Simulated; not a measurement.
HfB26N27 (charge +1): geometry relaxation (part 1 of 4)

System: HfB26N27 (defect cell, 54 atoms in the cell, total charge +1).
Method: DFT, PBE, plane-wave PAW, default files, scalar-relativistic, no spin polarisation.

The structure derives from an entry of the Crystallography Open Database. It belongs to a series of runs on one base structure; here: Hf on a B site, charge +1, ions relaxed.

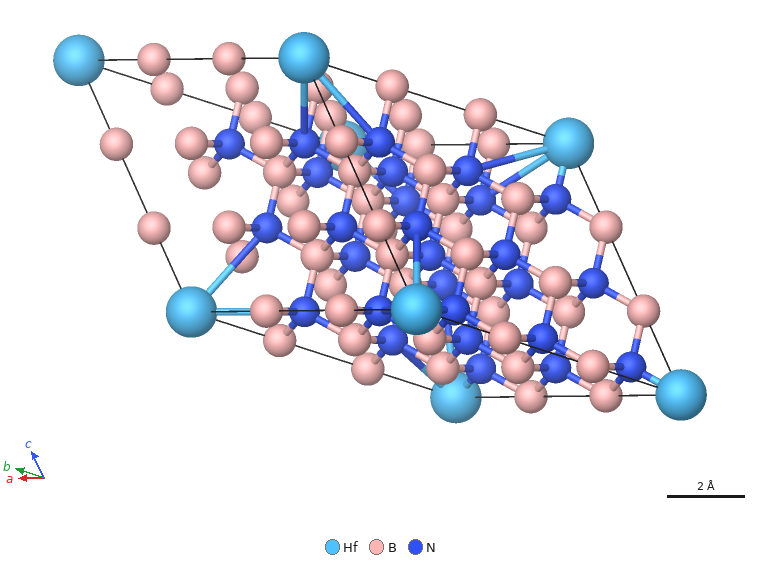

The input geometry (ball-and-stick view of the cell of the calculation, seen at an oblique angle).

### Key numbers

- outcome: converged
- electrons treated: 238
- free energy: −30212.2145 eV
- Fermi energy: 14.501 eV
- gap on the k-point mesh: 4.32 eV
- pressure: 25.78 GPa
- final volume: 318.88 Å³
- field gradient V_zz (10²¹ V/m²): Hf 0.0000, B −0.46, B −0.46, B −0.46, B −0.0951, B −0.46, B −0.46, B −0.46 (the first 8 of 54 sites)
- largest force (length of the vector) at the end: 0.006 eV/Å
- hardware: 1 thread of Arm Neoverse V2, 128 GiB of memory available, shared host
- wall time: 2.5 min
- peak memory: 0.89 GiB

### Notes

Warnings of the run: the field gradients leave out spin–orbit coupling; the SCF threshold is looser than advised for the printed stress. Spin–orbit coupling is left out, which matters for Hf.

### Input
```yaml
crystal:
  lattice:
    - [0.0, 5.4225, 5.4225]
    - [5.4225, 0.0, 5.4225]
    - [5.4225, 5.4225, 0.0]
  atoms:
    - { symbol: Hf, position: [0.0, 0.0, 0.0] }
    - { symbol: B, position: [0.0, 0.0, 0.3333333333] }
    - { symbol: B, position: [0.0, 0.0, 0.6666666667] }
    - { symbol: B, position: [0.0, 0.3333333333, 0.0] }
    - { symbol: B, position: [0.0, 0.3333333333, 0.3333333333] }
    - { symbol: B, position: [0.0, 0.3333333333, 0.6666666667] }
    - { symbol: B, position: [0.0, 0.6666666667, 0.0] }
    - { symbol: B, position: [0.0, 0.6666666667, 0.3333333333] }
    - { symbol: B, position: [0.0, 0.6666666667, 0.6666666667] }
    - { symbol: B, position: [0.3333333333, 0.0, 0.0] }
    - { symbol: B, position: [0.3333333333, 0.0, 0.3333333333] }
    - { symbol: B, position: [0.3333333333, 0.0, 0.6666666667] }
    - { symbol: B, position: [0.3333333333, 0.3333333333, 0.0] }
    - { symbol: B, position: [0.3333333333, 0.3333333333, 0.3333333333] }
    - { symbol: B, position: [0.3333333333, 0.3333333333, 0.6666666667] }
    - { symbol: B, position: [0.3333333333, 0.6666666667, 0.0] }
    - { symbol: B, position: [0.3333333333, 0.6666666667, 0.3333333333] }
    - { symbol: B, position: [0.3333333333, 0.6666666667, 0.6666666667] }
    - { symbol: B, position: [0.6666666667, 0.0, 0.0] }
    - { symbol: B, position: [0.6666666667, 0.0, 0.3333333333] }
    - { symbol: B, position: [0.6666666667, 0.0, 0.6666666667] }
    - { symbol: B, position: [0.6666666667, 0.3333333333, 0.0] }
    - { symbol: B, position: [0.6666666667, 0.3333333333, 0.3333333333] }
    - { symbol: B, position: [0.6666666667, 0.3333333333, 0.6666666667] }
    - { symbol: B, position: [0.6666666667, 0.6666666667, 0.0] }
    - { symbol: B, position: [0.6666666667, 0.6666666667, 0.3333333333] }
    - { symbol: B, position: [0.6666666667, 0.6666666667, 0.6666666667] }
    - { symbol: "N", position: [0.0833333333, 0.0833333333, 0.0833333333] }
    - { symbol: "N", position: [0.0833333333, 0.0833333333, 0.4166666667] }
    - { symbol: "N", position: [0.0833333333, 0.0833333333, 0.75] }
    - { symbol: "N", position: [0.0833333333, 0.4166666667, 0.0833333333] }
    - { symbol: "N", position: [0.0833333333, 0.4166666667, 0.4166666667] }
    - { symbol: "N", position: [0.0833333333, 0.4166666667, 0.75] }
    - { symbol: "N", position: [0.0833333333, 0.75, 0.0833333333] }
    - { symbol: "N", position: [0.0833333333, 0.75, 0.4166666667] }
    - { symbol: "N", position: [0.0833333333, 0.75, 0.75] }
    - { symbol: "N", position: [0.4166666667, 0.0833333333, 0.0833333333] }
    - { symbol: "N", position: [0.4166666667, 0.0833333333, 0.4166666667] }
    - { symbol: "N", position: [0.4166666667, 0.0833333333, 0.75] }
    - { symbol: "N", position: [0.4166666667, 0.4166666667, 0.0833333333] }
    - { symbol: "N", position: [0.4166666667, 0.4166666667, 0.4166666667] }
    - { symbol: "N", position: [0.4166666667, 0.4166666667, 0.75] }
    - { symbol: "N", position: [0.4166666667, 0.75, 0.0833333333] }
    - { symbol: "N", position: [0.4166666667, 0.75, 0.4166666667] }
    - { symbol: "N", position: [0.4166666667, 0.75, 0.75] }
    - { symbol: "N", position: [0.75, 0.0833333333, 0.0833333333] }
    - { symbol: "N", position: [0.75, 0.0833333333, 0.4166666667] }
    - { symbol: "N", position: [0.75, 0.0833333333, 0.75] }
    - { symbol: "N", position: [0.75, 0.4166666667, 0.0833333333] }
    - { symbol: "N", position: [0.75, 0.4166666667, 0.4166666667] }
    - { symbol: "N", position: [0.75, 0.4166666667, 0.75] }
    - { symbol: "N", position: [0.75, 0.75, 0.0833333333] }
    - { symbol: "N", position: [0.75, 0.75, 0.4166666667] }
    - { symbol: "N", position: [0.75, 0.75, 0.75] }
total_charge: 1
kpoints:
  mp_grid: { grid: [3, 3, 3] }
scf:
  occupations: { method: fermi_dirac, width: 0.01 }
hamiltonian:
  xc: pbe
  pseudopotentials: { kind: paw }
output:
  forces: true
  stress: true
  populations: true
  efg:
    quadrupole_moments_barn: { Hf: 3.365, B: 0.04059, "N": 0.02044 }
    contact_densities: true
relax:
  f_tol: 0.03
  max_steps: 40
```

Launched with:
```bash
dft run input.yaml --threads 1 --pin off --max-ram 3072MiB --backend cpu --events-out ev --progress --plain --runs-dir out
```

### Output
```
Warning: output.stress: scf.convergence.dr2_threshold = 1e-7 eV (the SCF's general default) is looser than the 5.4e-9 eV advised for a printed stress (1e-10 eV for each atom of the cell: 54). What an SCF threshold leaves in a stress goes as its square root, and in the free energy as the threshold itself, and one threshold admits the most on a small cell: of the crystals measured, under no hybrid functional and no lock of the moments, on runs that ended without the residual-converged pass, on stresses that held no estimate of that error, the worst erred by over 100 MPa in a component at 1e-7 eV an atom and by under 5 at 1e-10. Every solve of this run answers to scf.convergence.dr2_threshold, and the tensor of one is reported: a single SCF on the reported geometry and on this run's grids (its basis.xc_grid and basis.ecutrho_ratio typed), with scf.convergence.dr2_threshold at 5.4e-9 eV or tighter, prints it and tightens no other solve. Else set scf.convergence.dr2_threshold to 5.4e-9 eV or tighter. The threshold is an SCF's pass mark: one that does not reach it within its budget of iterations ends unconverged, or closes short of it on a stop that the run arms, and scf.convergence.dr2_threshold's page says what that costs each kind of run
Hf: output.efg is read without spin–orbit coupling, which moves field gradients at and beside such atoms by some per cent and up to a factor of two; PAW files take it under magnetization.noncollinear and magnetization.spin_orbit
Engine: dft, aarch64-unknown-linux-gnu
Pseudopotentials: kind: paw
Pseudopotential: Hf, paw, valence charge 26, recommended cutoff 420 eV (normal), Hf.paw
Pseudopotential: B, paw, valence charge 3, recommended cutoff 420 eV (normal), B.paw
Pseudopotential: N, paw, valence charge 5, recommended cutoff 420 eV (normal), N.paw
Functional definition: PBE
  parameter kappa = 0.804
  parameter beta = 0.06672455060314922
  exchange = pbe_x(kappa = kappa, mu = beta*pi^2/3)
  correlation = pbe_c(beta = beta)
Crystal: 54 atoms, lattice volume = 318.881 Å³
Basis set: ecut = 420 eV, 6231 PW (Γ), exchange–correlation on 108×108×108 points (8 copies of the dense FFT grid, shifted against one another)
Bands: 173, of which v1, the nominal top of the filled ones, is band 119 counted from 1 (118 counted from 0)
Symmetry: 24 space group operations
Space group: F-43m (ITA 216), of the structure as read, at distance tolerance 6.8e-5 Å
k-points: 4 of 27 (time reversal used)
Non-local potential: Hf, projectors of the file, l = 0: 3, l = 1: 2, l = 2: 2, l = 3: 3
Non-local potential: B, projectors of the file, l = 0: 2, l = 1: 2, l = 2: 1
Non-local potential: N, projectors of the file, l = 0: 2, l = 1: 2, l = 2: 1
PAW form: soft (Blöchl's): semilocal exchange-correlation on the pseudo side does not see the compensation charge
PAW one-centre angular grid: Hf, 590 points (default); XC on 64 Gauss nodes
PAW one-centre angular grid: B, 110 points (default); XC on 64 Gauss nodes
PAW one-centre angular grid: N, 110 points (default); XC on 64 Gauss nodes
Initial density: superposition of atomic densities (neutral atoms scaled as one to the charged cell's electrons: chi_scale 0, normalization atom), corrected by the library's trained network
Initial wavefunctions: pseudopotential atomic-orbital guess
Functional: x = pbe(κ = 0.804, μ = 0.2195149727645171), c = pbe(β = 0.06672455060314922)
SCF iter   1: F=—  HF=-30197.017814 eV  |F-HF|=—  |Δ(HF+E_count)|=         —  Δρ=1.73e-2  dr2=1.41e0  ethr=1.77e-3  ⟨swp⟩=6.0  Hψ=2814  notcnv=0  defer=138
preconditioner: auto → Resta (q_TF=auto, 2.598 Å⁻¹)  ε∞=4.1  [insulator: Δε(μ)=4.732 eV  Ē_g=18.129 eV  σ=0.010 eV  W_gap=1.00  n_scr=112 (ndim 8)  ℏωp=31.9 eV  f_vac=0.000  D(μ)=0.00/eV (n_scr^D=0)  ε∞_Penn≈4.1]
SCF iter   2: F=—  HF=-30196.696692 eV  |F-HF|=—  |Δ(HF+E_count)|=   3.21e-1  Δρ=5.86e-3  dr2=1.64e-1  ethr=5.94e-4  ⟨swp⟩=3.0  Hψ=1311  notcnv=0  defer=189
SCF iter   3: F=—  HF=-30196.690378 eV  |F-HF|=—  |Δ(HF+E_count)|=   6.31e-3  Δρ=3.06e-3  dr2=3.17e-2  ethr=6.89e-5  ⟨swp⟩=3.5  Hψ=1060  notcnv=0  defer=189
SCF iter   4: F=—  HF=-30196.673183 eV  |F-HF|=—  |Δ(HF+E_count)|=   1.72e-2  Δρ=1.40e-3  dr2=4.57e-3  ethr=1.33e-5  ⟨swp⟩=3.0  Hψ=1190  notcnv=0  defer=189
SCF iter   5: F=—  HF=-30196.678264 eV  |F-HF|=—  |Δ(HF+E_count)|=   5.08e-3  Δρ=5.51e-4  dr2=7.83e-4  ethr=1.92e-6  ⟨swp⟩=2.0  Hψ=1299  notcnv=0  defer=189
SCF iter   6: F=—  HF=-30196.678066 eV  |F-HF|=—  |Δ(HF+E_count)|=   1.98e-4  Δρ=7.80e-5  dr2=1.45e-5  ethr=3.29e-7  ⟨swp⟩=2.0  Hψ=992  notcnv=0  defer=189
SCF iter   7: F=-30196.678097 eV  HF=-30196.678097 eV  |F-HF|=7.14e-7  |Δ(HF+E_count)|=   3.09e-5  Δρ=3.31e-5  dr2=2.89e-6  ethr=6.11e-9  ⟨swp⟩=4.0  Hψ=2130  notcnv=0
SCF 1 converged in 7 iterations: F = -30196.678097 eV  dr2 = 2.89e-6
  greatest PAW one-centre occupation: 0.997 electrons in one spin orbital (limit 2), on the Hf atom at site 0 (counted from 0), in its partial waves of l = 0
relax step   1: F+E_penalty+E_count = -30196.67809653 eV  Δ(F+E_penalty+E_count) = +0.000e0 eV  max|allowed force component| = 1.606e1 eV/Å  Δτ_max = 0.0000 Å  (7 SCF iters, dr2 threshold 2.25e-5 eV, accepted)
Initial density: handed on by an earlier stage of this run
Initial wavefunctions: those handed on with the density
iter 1 solved again at ethr=1.35e-3 eV; its pass at ethr=3.10e-3 eV (dr2=3.22e0 eV) is discarded
SCF iter   1: F=—  HF=-30211.315658 eV  |F-HF|=—  |Δ(HF+E_count)|=         —  Δρ=2.97e-2  dr2=3.26e0  ethr=1.35e-3  ⟨swp⟩=1.0  Hψ=2640  notcnv=0  defer=156
preconditioner: auto → Resta (q_TF=auto, 2.598 Å⁻¹)  ε∞=4.2  [insulator: Δε(μ)=4.656 eV  Ē_g=17.899 eV  σ=0.010 eV  W_gap=1.00  n_scr=112 (ndim 8)  ℏωp=31.9 eV  f_vac=0.000  D(μ)=0.00/eV (n_scr^D=0)  ε∞_Penn≈4.2]
SCF iter   2: F=—  HF=-30210.530679 eV  |F-HF|=—  |Δ(HF+E_count)|=   7.85e-1  Δρ=1.27e-2  dr2=4.82e-1  ethr=1.35e-3  ⟨swp⟩=3.0  Hψ=875  notcnv=0  defer=156
SCF iter   3: F=—  HF=-30210.413155 eV  |F-HF|=—  |Δ(HF+E_count)|=   1.18e-1  Δρ=3.72e-3  dr2=3.19e-2  ethr=2.02e-4  ⟨swp⟩=3.0  Hψ=1318  notcnv=0  defer=193
SCF iter   4: F=—  HF=-30210.385383 eV  |F-HF|=—  |Δ(HF+E_count)|=   2.78e-2  Δρ=1.33e-3  dr2=2.79e-3  ethr=1.34e-5  ⟨swp⟩=3.0  Hψ=1350  notcnv=0  defer=193
SCF iter   5: F=—  HF=-30210.384798 eV  |F-HF|=—  |Δ(HF+E_count)|=   5.85e-4  Δρ=5.58e-4  dr2=5.78e-4  ethr=1.17e-6  ⟨swp⟩=2.0  Hψ=1282  notcnv=0  defer=193
SCF iter   6: F=—  HF=-30210.384879 eV  |F-HF|=—  |Δ(HF+E_count)|=   8.08e-5  Δρ=1.07e-4  dr2=2.95e-5  ethr=4.20e-8  ⟨swp⟩=2.5  Hψ=2159  notcnv=0
SCF iter   7: F=-30210.384882 eV  HF=-30210.384884 eV  |F-HF|=1.17e-6  |Δ(HF+E_count)|=   4.39e-6  Δρ=2.55e-5  dr2=1.86e-6  ethr=1.24e-8  ⟨swp⟩=3.0  Hψ=1617  notcnv=0
SCF 2 converged in 7 iterations: F = -30210.384882 eV  dr2 = 1.86e-6
[... from here on the iterations of each SCF are left out, up to the last one ...]
relax step   2: F+E_penalty+E_count = -30210.38488239 eV  Δ(F+E_penalty+E_count) = -1.371e1 eV  max|allowed force component| = 4.490e0 eV/Å  Δτ_max = 0.1957 Å  (7 SCF iters, dr2 threshold 1.00e-4 eV, accepted)
preconditioner: auto → Resta (q_TF=auto, 2.598 Å⁻¹)  ε∞=4.2  [insulator: Δε(μ)=4.426 eV  Ē_g=17.923 eV  σ=0.010 eV  W_gap=1.00  n_scr=112 (ndim 8)  ℏωp=31.9 eV  f_vac=0.000  D(μ)=0.00/eV (n_scr^D=0)  ε∞_Penn≈4.2]
SCF 3 converged in 6 iterations: F = -30212.165724 eV  dr2 = 5.31e-6
relax step   3: F+E_penalty+E_count = -30212.16572388 eV  Δ(F+E_penalty+E_count) = -1.781e0 eV  max|allowed force component| = 4.452e-1 eV/Å  Δτ_max = 0.1032 Å  (6 SCF iters, dr2 threshold 1.00e-4 eV, accepted)
preconditioner: auto → Resta (q_TF=auto, 2.598 Å⁻¹)  ε∞=4.2  [insulator: Δε(μ)=4.338 eV  Ē_g=17.960 eV  σ=0.010 eV  W_gap=1.00  n_scr=112 (ndim 8)  ℏωp=31.9 eV  f_vac=0.000  D(μ)=0.00/eV (n_scr^D=0)  ε∞_Penn≈4.2]
SCF 4 converged in 5 iterations: F = -30212.211792 eV  dr2 = 7.46e-6
relax step   4: F+E_penalty+E_count = -30212.21179224 eV  Δ(F+E_penalty+E_count) = -4.607e-2 eV  max|allowed force component| = 1.151e-1 eV/Å  Δτ_max = 0.0140 Å  (5 SCF iters, dr2 threshold 1.24e-5 eV, accepted)
SCF iter   1: F=—  HF=-30212.215003 eV  |F-HF|=—  |Δ(HF+E_count)|=         —  Δρ=6.62e-4  dr2=1.31e-3  ethr=1.17e-5  ⟨swp⟩=3.0  Hψ=1307  notcnv=0  defer=192
preconditioner: auto → Resta (q_TF=auto, 2.598 Å⁻¹)  ε∞=4.2  [insulator: Δε(μ)=4.323 eV  Ē_g=17.970 eV  σ=0.010 eV  W_gap=1.00  n_scr=112 (ndim 8)  ℏωp=31.9 eV  f_vac=0.000  D(μ)=0.00/eV (n_scr^D=0)  ε∞_Penn≈4.2]
SCF iter   2: F=—  HF=-30212.214729 eV  |F-HF|=—  |Δ(HF+E_count)|=   2.75e-4  Δρ=2.91e-4  dr2=1.96e-4  ethr=5.50e-7  ⟨swp⟩=3.0  Hψ=1232  notcnv=0  defer=192
SCF iter   3: F=—  HF=-30212.214677 eV  |F-HF|=—  |Δ(HF+E_count)|=   5.16e-5  Δρ=9.79e-5  dr2=2.09e-5  ethr=8.23e-8  ⟨swp⟩=2.0  Hψ=852  notcnv=0  defer=192
SCF iter   4: F=—  HF=-30212.214537 eV  |F-HF|=—  |Δ(HF+E_count)|=   1.40e-4  Δρ=3.70e-5  dr2=3.06e-6  ethr=8.79e-9  ⟨swp⟩=2.0  Hψ=976  notcnv=0  defer=192
SCF iter   5: F=—  HF=-30212.214537 eV  |F-HF|=—  |Δ(HF+E_count)|=   6.70e-7  Δρ=1.32e-5  dr2=5.36e-7  ethr=1.28e-9  ⟨swp⟩=2.0  Hψ=973  notcnv=0  defer=192
SCF iter   6: F=-30212.214537 eV  HF=-30212.214537 eV  |F-HF|=5.01e-9  |Δ(HF+E_count)|=   3.76e-8  Δρ=2.98e-6  dr2=2.79e-8  ethr=4.20e-11  ⟨swp⟩=4.0  Hψ=1998  notcnv=0
SCF 5 converged in 6 iterations: F = -30212.214537 eV  dr2 = 2.79e-8
relax step   5: F+E_penalty+E_count = -30212.21453662 eV  Δ(F+E_penalty+E_count) = -2.744e-3 eV  max|allowed force component| = 6.286e-3 eV/Å  Δτ_max = 0.0028 Å  (6 SCF iters, accepted)
```

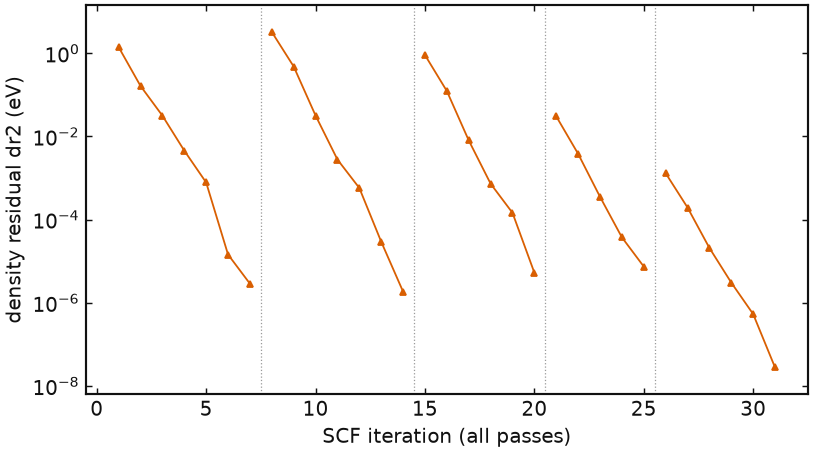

Convergence of the self-consistent field: density residual dr2 against the SCF iteration. The dotted lines part the SCF passes of the relaxation: geometry steps, rejected trials and re-solves on a re-selected basis. The 5 passes take 5 to 7 iterations each, 31 in all.

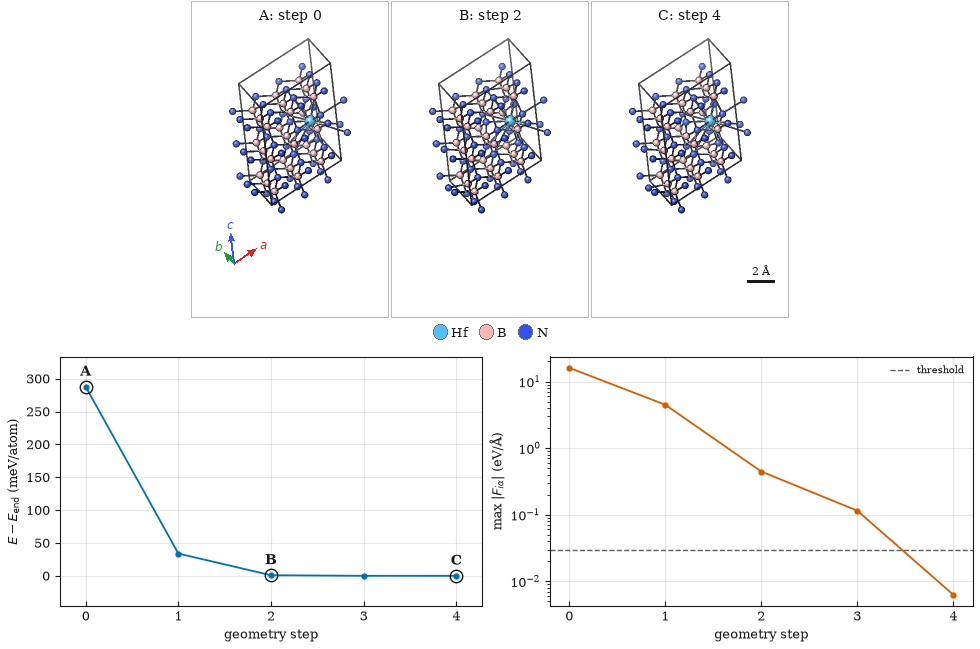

Frames of the relaxation (ball-and-stick view of the cell of the calculation (origin shifted), with bonded neighbours outside it, seen slightly off an axis) above the curves, on which the letters mark them (the first geometry is step 0 here and step 1 in the log).
